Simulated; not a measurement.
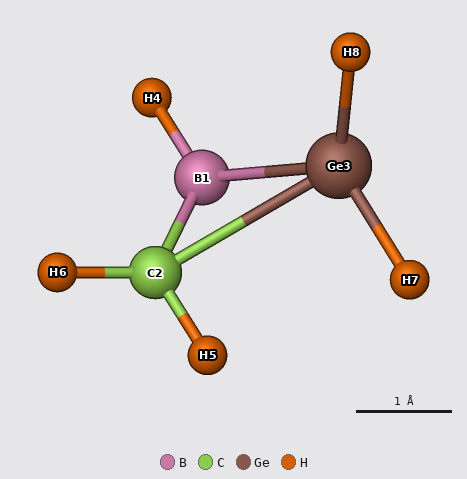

Figure 1. The structure as given in the input (ball-and-stick view, seen at a tilt; atoms are numbered from 1 in the order of the input). Sticks mark near contacts. Bond lengths as drawn: B–C 1.47 Å, B–Ge 1.96 Å, B–H 1.19 Å, C–Ge 2.27 Å, C–H 1.09 Å and Ge–H 1.53 to 1.54 Å.

Run report: CH$_{5}$BGe, molecular dynamics (part 1 of 2)

CH$_{5}$BGe, computed with RKS PBE/def2-SVP.

The geometry comes from this level: PBE0-D4/def2-TZVP. Figures and captions count atoms from 1; the log counts them from 0 in places.

## Input
```yaml
crystal:
  periodic: [false, false, false]
  atoms:
    - {symbol: B, position_ang: [-0.933950, 0.395569, -0.543129]}
    - {symbol: C, position_ang: [-0.052609, 0.934251, 0.495870]}
    - {symbol: Ge, position_ang: [0.170428, -1.197689, -0.236550]}
    - {symbol: H, position_ang: [-1.388063, 0.841257, -1.545082]}
    - {symbol: H, position_ang: [0.104389, 0.511120, 1.486753]}
    - {symbol: H, position_ang: [0.444653, 1.897434, 0.381714]}
    - {symbol: H, position_ang: [0.495480, -1.785502, 1.142984]}
    - {symbol: H, position_ang: [1.251672, -1.653539, -1.238361]}
basis:
  gaussian: {orbitals: def2-SVP}
hamiltonian: {xc: {name: PBE}}
md: {timestep: 0.5 fs, n_steps: 30, ensemble: nvt_nose_hoover, temperature: 1000, initial_velocities: maxwell_boltzmann, seed: 829}
```

Machine: 2 threads of Arm Neoverse V1, 23 GiB of memory available, shared host.

Command:
```bash
dft run in.yaml --threads 2 --pin off --events-out ev --progress --plain --max-ram 4352MiB
```

## The program's output
```
Functional definition: PBE
  name "PBE"
  cite "Perdew, Burke & Ernzerhof, Phys. Rev. Lett. 77, 3865 (1996) doi:10.1103/PhysRevLett.77.3865"
  parent pbe
  parameter kappa = 0.804
  parameter beta = 0.06672455060314922
  exchange = pbe_x(kappa = kappa, mu = beta*pi^2/3)
  correlation = pbe_c(beta = beta)
953 factors; their error is unknown
mean field evaluation 1: about -58280.7029 eV, gradient 6.2e1 eV
mean field evaluation 2: about -58233.5212 eV, gradient 1.3e2 eV
mean field evaluation 4: about -58290.3946 eV, gradient 1.4e1 eV
mean field evaluation 8: about -58291.2552 eV, gradient 1.2e-1 eV
mean field evaluation 16: about -58291.2038 eV, gradient 3.9e-4 eV
mean field -58291.20377384 eV, -2142.1622274916 hartree, gradient 1.8e-5 eV, S^2 0.000000; 0 other end points of the search recorded, 0 dependent functions left out
the calculation of the forces begins
reference -58291.20380723 eV, -2142.1622287187 hartree; 24, 24 occupied and 61, 61 virtual orbitals, 953 factors
md step     0: t =     0.00 fs  T =  1000.0 K  F+E_penalty+E_count = -58291.20377384 eV  E_kin = 0.775560 eV  conserved = -58290.42821385 eV  (28 SCF iters)
these checks for a lower state are left out or cut short: starts, cluster_reference, orbital_swaps, neighbouring_geometries, increment
953 factors; their error is unknown
mean field -58291.19756458 eV, -2142.1619993054 hartree, gradient 2.5e-5 eV, S^2 0.000000; 0 other end points of the search recorded, 0 dependent functions left out
the calculation of the forces begins
reference -58291.19759796 eV, -2142.1620005322 hartree; 24, 24 occupied and 61, 61 virtual orbitals, 953 factors
md step     1: t =     0.50 fs  T =   992.4 K  F+E_penalty+E_count = -58291.19756458 eV  E_kin = 0.769669 eV  conserved = -58290.42789514 eV  (30 SCF iters)
[... from here on the SCF iterations and repeated set-up lines of each step are left out, up to the last step ...]
md step     2: t =     1.00 fs  T =   947.3 K  F+E_penalty+E_count = -58291.16183755 eV  E_kin = 0.734684 eV  conserved = -58290.42715436 eV  (30 SCF iters)
md step     3: t =     1.50 fs  T =   877.8 K  F+E_penalty+E_count = -58291.10713141 eV  E_kin = 0.680776 eV  conserved = -58290.42635868 eV  (30 SCF iters)
md step     4: t =     2.00 fs  T =   799.0 K  F+E_penalty+E_count = -58291.04535731 eV  E_kin = 0.619636 eV  conserved = -58290.42573091 eV  (30 SCF iters)
md step     5: t =     2.50 fs  T =   723.3 K  F+E_penalty+E_count = -58290.98624537 eV  E_kin = 0.560928 eV  conserved = -58290.42533815 eV  (29 SCF iters)
md step     6: t =     3.00 fs  T =   658.9 K  F+E_penalty+E_count = -58290.93610787 eV  E_kin = 0.511000 eV  conserved = -58290.42514639 eV  (29 SCF iters)
md step     7: t =     3.50 fs  T =   610.1 K  F+E_penalty+E_count = -58290.89816516 eV  E_kin = 0.473136 eV  conserved = -58290.42509263 eV  (30 SCF iters)
md step     8: t =     4.00 fs  T =   578.1 K  F+E_penalty+E_count = -58290.87339288 eV  E_kin = 0.448349 eV  conserved = -58290.42513880 eV  (30 SCF iters)
md step     9: t =     4.50 fs  T =   562.1 K  F+E_penalty+E_count = -58290.86109350 eV  E_kin = 0.435943 eV  conserved = -58290.42528556 eV  (31 SCF iters)
md step    10: t =     5.00 fs  T =   559.0 K  F+E_penalty+E_count = -58290.85890364 eV  E_kin = 0.433521 eV  conserved = -58290.42556737 eV  (29 SCF iters)
md step    11: t =     5.50 fs  T =   563.0 K  F+E_penalty+E_count = -58290.86238160 eV  E_kin = 0.436610 eV  conserved = -58290.42601474 eV  (30 SCF iters)
md step    12: t =     6.00 fs  T =   565.3 K  F+E_penalty+E_count = -58290.86471316 eV  E_kin = 0.438421 eV  conserved = -58290.42660316 eV  (29 SCF iters)
md step    13: t =     6.50 fs  T =   555.1 K  F+E_penalty+E_count = -58290.85729808 eV  E_kin = 0.430490 eV  conserved = -58290.42719700 eV  (29 SCF iters)
md step    14: t =     7.00 fs  T =   522.2 K  F+E_penalty+E_count = -58290.83201918 eV  E_kin = 0.404972 eV  conserved = -58290.42752011 eV  (29 SCF iters)
md step    15: t =     7.50 fs  T =   462.6 K  F+E_penalty+E_count = -58290.78545934 eV  E_kin = 0.358775 eV  conserved = -58290.42724257 eV  (30 SCF iters)
md step    16: t =     8.00 fs  T =   384.2 K  F+E_penalty+E_count = -58290.72358935 eV  E_kin = 0.297993 eV  conserved = -58290.42623799 eV  (29 SCF iters)
md step    17: t =     8.50 fs  T =   307.9 K  F+E_penalty+E_count = -58290.66300019 eV  E_kin = 0.238814 eV  conserved = -58290.42490342 eV  (30 SCF iters)
md step    18: t =     9.00 fs  T =   259.3 K  F+E_penalty+E_count = -58290.62444011 eV  E_kin = 0.201129 eV  conserved = -58290.42409739 eV  (28 SCF iters)
md step    19: t =     9.50 fs  T =   253.4 K  F+E_penalty+E_count = -58290.62012881 eV  E_kin = 0.196530 eV  conserved = -58290.42445567 eV  (30 SCF iters)
md step    20: t =    10.00 fs  T =   283.5 K  F+E_penalty+E_count = -58290.64468167 eV  E_kin = 0.219894 eV  conserved = -58290.42572665 eV  (29 SCF iters)
md step    21: t =    10.50 fs  T =   325.9 K  F+E_penalty+E_count = -58290.67872733 eV  E_kin = 0.252764 eV  conserved = -58290.42700341 eV  (29 SCF iters)
md step    22: t =    11.00 fs  T =   355.4 K  F+E_penalty+E_count = -58290.70202996 eV  E_kin = 0.275628 eV  conserved = -58290.42756381 eV  (30 SCF iters)
md step    23: t =    11.50 fs  T =   359.0 K  F+E_penalty+E_count = -58290.70444419 eV  E_kin = 0.278420 eV  conserved = -58290.42732361 eV  (30 SCF iters)
md step    24: t =    12.00 fs  T =   338.6 K  F+E_penalty+E_count = -58290.68784792 eV  E_kin = 0.262643 eV  conserved = -58290.42664596 eV  (30 SCF iters)
md step    25: t =    12.50 fs  T =   305.4 K  F+E_penalty+E_count = -58290.66124310 eV  E_kin = 0.236879 eV  conserved = -58290.42594511 eV  (30 SCF iters)
md step    26: t =    13.00 fs  T =   271.9 K  F+E_penalty+E_count = -58290.63463977 eV  E_kin = 0.210901 eV  conserved = -58290.42545313 eV  (29 SCF iters)
md step    27: t =    13.50 fs  T =   247.6 K  F+E_penalty+E_count = -58290.61536201 eV  E_kin = 0.192002 eV  conserved = -58290.42520159 eV  (30 SCF iters)
md step    28: t =    14.00 fs  T =   237.4 K  F+E_penalty+E_count = -58290.60729200 eV  E_kin = 0.184144 eV  conserved = -58290.42511565 eV  (30 SCF iters)
md step    29: t =    14.50 fs  T =   243.4 K  F+E_penalty+E_count = -58290.61178553 eV  E_kin = 0.188770 eV  conserved = -58290.42511562 eV  (30 SCF iters)
these checks for a lower state are left out or cut short: starts, cluster_reference, orbital_swaps, neighbouring_geometries, increment
953 factors; their error is unknown
mean field -58290.62879148 eV, -2142.1410972797 hartree, gradient 2.6e-5 eV, S^2 0.000000; 0 other end points of the search recorded, 0 dependent functions left out
the calculation of the forces begins
reference -58290.62882456 eV, -2142.1410984953 hartree; 24, 24 occupied and 61, 61 virtual orbitals, 953 factors
953 factors; their error is unknown
mean field evaluation 256: about -58290.6389 eV, gradient 3.2e0 eV
mean field -58290.62879148 eV, -2142.1410972797 hartree, gradient 2.5e-5 eV, S^2 0.000000; 1 other end points of the search recorded, 0 dependent functions left out
the calculation of the forces begins
reference -58290.62882456 eV, -2142.1410984953 hartree; 24, 24 occupied and 61, 61 virtual orbitals, 953 factors
md step    30: t =    15.00 fs  T =   265.4 K  F+E_penalty+E_count = -58290.62879148 eV  E_kin = 0.205872 eV  conserved = -58290.42516655 eV  (30 SCF iters)
```

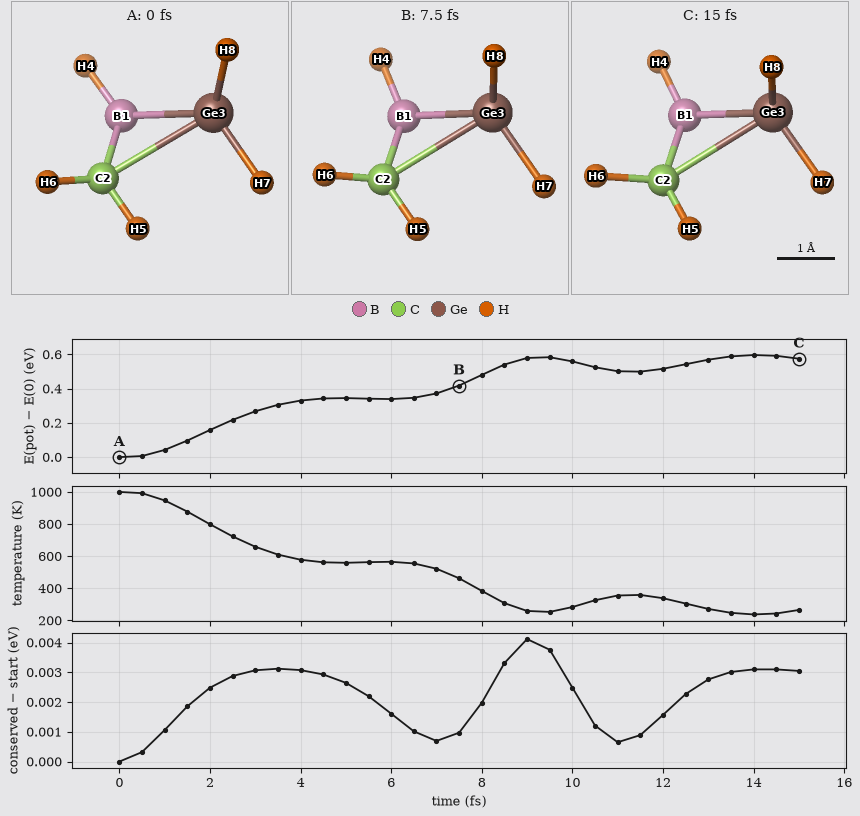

Figure 2. Frames of the molecular dynamics (ball-and-stick, seen at a tilt) above the curves, on which the letters mark them. The trajectory kept here has 31 frames over 15 fs. The temperature starts at 1000 K, ranges from 237 to 1000 K and averages 306 K over the second half. The potential energy ends 0.575 eV above its first value. The conserved quantity stays within 0.0041 eV. After an unweighted best fit of the last frame on the first, the root-mean-square displacement is 0.24 Å, and H5 has moved furthest (0.40 Å).

```
Total energy: -58290.62882456 eV, -2142.1410984953 hartree
Atom 0 at    -0.887606     0.333403    -0.539354 Å, force    -0.700403     1.296146     0.638769 eV/Å
Atom 1 at    -0.026745     0.927466     0.535022 Å, force    -0.058145     2.428329    -1.269908 eV/Å
Atom 2 at     0.155741    -1.192392    -0.244451 Å, force     1.466419    -1.203000     0.007089 eV/Å
Atom 3 at    -1.422299     0.595902    -1.573635 Å, force    -0.143304     0.668845    -0.105703 eV/Å
Atom 4 at     0.498531     0.641472     1.476806 Å, force    -0.572271    -0.085567    -0.272727 eV/Å
Atom 5 at     0.274062     2.070358     0.233597 Å, force    -0.348073    -2.376791     0.620054 eV/Å
Atom 6 at     0.303152    -1.799661     1.137695 Å, force     0.250624    -0.286843     0.631007 eV/Å
Atom 7 at     1.507739    -1.331439    -0.984136 Å, force     0.105153    -0.441118    -0.248579 eV/Å
Dipole moment:     0.161030    -0.120293     0.042923 e Å
```

## Trajectory as extended XYZ (Å, eV, eV/Å), 25 of the 31 frames kept, from step=0 to step=30
```
8
Properties=species:S:1:pos:R:3:forces:R:3 step=0 time_fs=0.0 energy=-58291.20377 temperature=1000.0
B    -0.9339    0.3956   -0.5431   -0.2019  -0.1817   0.0352
C    -0.0526    0.9343    0.4959   -0.0741  -0.0112  -0.0195
Ge    0.1704   -1.1977   -0.2366   -0.1984  -0.1902  -0.1097
H    -1.3881    0.8413   -1.5451   -0.2044   0.1801  -0.4554
H     0.1044    0.5111    1.4868    0.1035  -0.2020   0.5294
H     0.4447    1.8974    0.3817    0.2778   0.5469  -0.0560
H     0.4955   -1.7855    1.1430    0.0844  -0.0809   0.2363
H     1.2517   -1.6535   -1.2384    0.2131  -0.0611  -0.1604
8
Properties=species:S:1:pos:R:3:forces:R:3 step=1 time_fs=0.5 energy=-58291.19757 temperature=992.4
B    -0.9283    0.3927   -0.5413   -0.3354  -0.2047  -0.0048
C    -0.0524    0.9304    0.4980    0.2830   0.9677  -0.3745
Ge    0.1695   -1.1969   -0.2370   -0.0963  -0.3574   0.0583
H    -1.3899    0.8162   -1.5470   -0.2123   0.2440  -0.4771
H     0.1193    0.5111    1.4800    0.1564  -0.2496   0.7701
H     0.4388    1.9263    0.3628   -0.0975  -0.2939   0.1092
H     0.4832   -1.7902    1.1548    0.0752  -0.0164   0.0740
H     1.2619   -1.6353   -1.2332    0.2269  -0.0895  -0.1550
8
Properties=species:S:1:pos:R:3:forces:R:3 step=2 time_fs=1.0 energy=-58291.16184 temperature=947.3
B    -0.9226    0.3897   -0.5395   -0.4833  -0.2018  -0.0796
C    -0.0521    0.9267    0.5001    0.5491   1.7809  -0.6646
Ge    0.1685   -1.1960   -0.2375    0.0161  -0.5311   0.2161
H    -1.3923    0.7918   -1.5501   -0.2037   0.2907  -0.4612
H     0.1345    0.5104    1.4751    0.2020  -0.2692   0.9399
H     0.4327    1.9544    0.3441   -0.3790  -1.0021   0.2749
H     0.4710   -1.7950    1.1667    0.0692   0.0462  -0.0852
H     1.2727   -1.6173   -1.2284    0.2296  -0.1134  -0.1403
8
Properties=species:S:1:pos:R:3:forces:R:3 step=4 time_fs=2.0 energy=-58291.04536 temperature=799.0
B    -0.9118    0.3837   -0.5360   -0.8170  -0.1326  -0.3225
C    -0.0511    0.9206    0.5037    0.8575   2.8211  -0.9226
Ge    0.1666   -1.1945   -0.2384    0.2679  -0.8810   0.4821
H    -1.3985    0.7450   -1.5594   -0.1369   0.3427  -0.3228
H     0.1665    0.5072    1.4723    0.2357  -0.1972   0.9789
H     0.4174    2.0022    0.3091   -0.6768  -1.9604   0.5632
H     0.4473   -1.8040    1.1897    0.0689   0.1563  -0.3710
H     1.2958   -1.5820   -1.2198    0.2006  -0.1489  -0.0853
8
Properties=species:S:1:pos:R:3:forces:R:3 step=5 time_fs=2.5 energy=-58290.98625 temperature=723.3
B    -0.9066    0.3806   -0.5344   -0.9958  -0.0769  -0.4763
C    -0.0503    0.9184    0.5053    0.9399   3.0726  -0.8759
Ge    0.1656   -1.1937   -0.2388    0.4044  -1.0495   0.5845
H    -1.4021    0.7229   -1.5653   -0.0831   0.3556  -0.2117
H     0.1834    0.5049    1.4744    0.2120  -0.1062   0.8410
H     0.4075    2.0196    0.2935   -0.7222  -2.2346   0.6757
H     0.4356   -1.8080    1.2000    0.0747   0.2006  -0.4899
H     1.3081   -1.5649   -1.2158    0.1701  -0.1617  -0.0473
8
Properties=species:S:1:pos:R:3:forces:R:3 step=6 time_fs=3.0 energy=-58290.93611 temperature=658.9
B    -0.9016    0.3776   -0.5328   -1.1753  -0.0141  -0.6382
C    -0.0494    0.9167    0.5067    0.9933   3.1788  -0.7340
Ge    0.1647   -1.1930   -0.2393    0.5456  -1.2093   0.6649
H    -1.4060    0.7016   -1.5718   -0.0209   0.3652  -0.0845
H     0.2007    0.5023    1.4785    0.1602   0.0109   0.6201
H     0.3958    2.0315    0.2795   -0.7174  -2.3960   0.7655
H     0.4241   -1.8115    1.2091    0.0841   0.2366  -0.5895
H     1.3208   -1.5482   -1.2120    0.1305  -0.1721  -0.0043
8
Properties=species:S:1:pos:R:3:forces:R:3 step=8 time_fs=4.0 energy=-58290.87339 temperature=578.1
B    -0.8925    0.3714   -0.5301   -1.5102   0.1166  -0.9393
C    -0.0470    0.9154    0.5091    1.0220   3.0450  -0.2909
Ge    0.1629   -1.1917   -0.2400    0.8332  -1.4921   0.7618
H    -1.4136    0.6616   -1.5849    0.1100   0.3874   0.1797
H     0.2364    0.4974    1.4906   -0.0063   0.2721   0.0514
H     0.3674    2.0382    0.2571   -0.5915  -2.4226   0.8746
H     0.4018   -1.8168    1.2230    0.1116   0.2828  -0.7266
H     1.3471   -1.5161   -1.2042    0.0313  -0.1891   0.0893
```

Cost: the run behind this (8 atoms in its input) needed 35 s (wall time) on 2 threads of Arm Neoverse V1. The machine was shared, and the program was a development build.
